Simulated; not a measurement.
# CdF₂: from ε₂ to the dielectric constant ε∞

CdF₂, cubic, space group Fm3̄m (No. 225), with a = 5.388 Å. The response was computed with PBE and spin–orbit coupling, for independent particles, on a mesh of 8 × 8 × 8 k-points, with Gaussian lines of 0.25 eV full width.

All transitions between bands add to the electrons' share of the dielectric constant, ε∞, each weighted by the inverse of its energy.

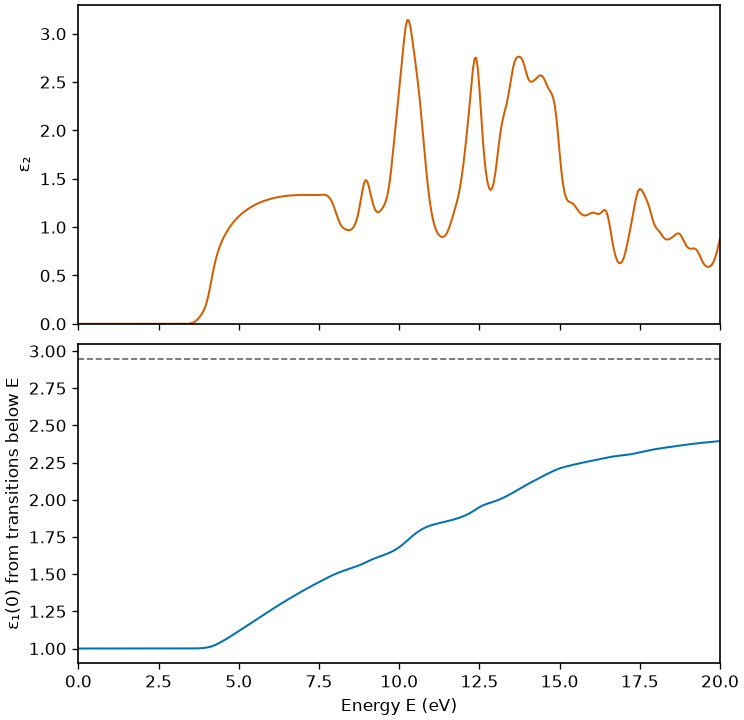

The lower curve adds up the transitions by ε₁(0) = 1 + (2/π) ∫ ε₂(E)/E dE, from zero to the energy on the axis. The dashed line marks where the run's own curve of ε₁ starts, 2.95. Half of what exceeds 1 is reached at 12.8 eV; transitions above 15 eV add 0.74. The integral ends at 2.39; the missing 0.55 belongs to transitions beyond the plot. Weighted with E instead of 1/E, the same integral counts electrons: up to 20 eV it comes to 4.8 electrons for each CdF₂.

Local fields, left out here, as a rule lower ε∞. Excitons are missing, so measured absorption is stronger near its onset. Since PBE tends to underestimate gaps, a measured ε∞ is probably lower.

The run (SCF and optical response, PBE, spin-orbit, CdF2, 3 atoms, k-mesh 7×7×7, cutoff 420 eV, dense mesh 8×8×8) took 16 s on 4 threads of Intel Xeon 6975P-C (Granite Rapids), shared host.
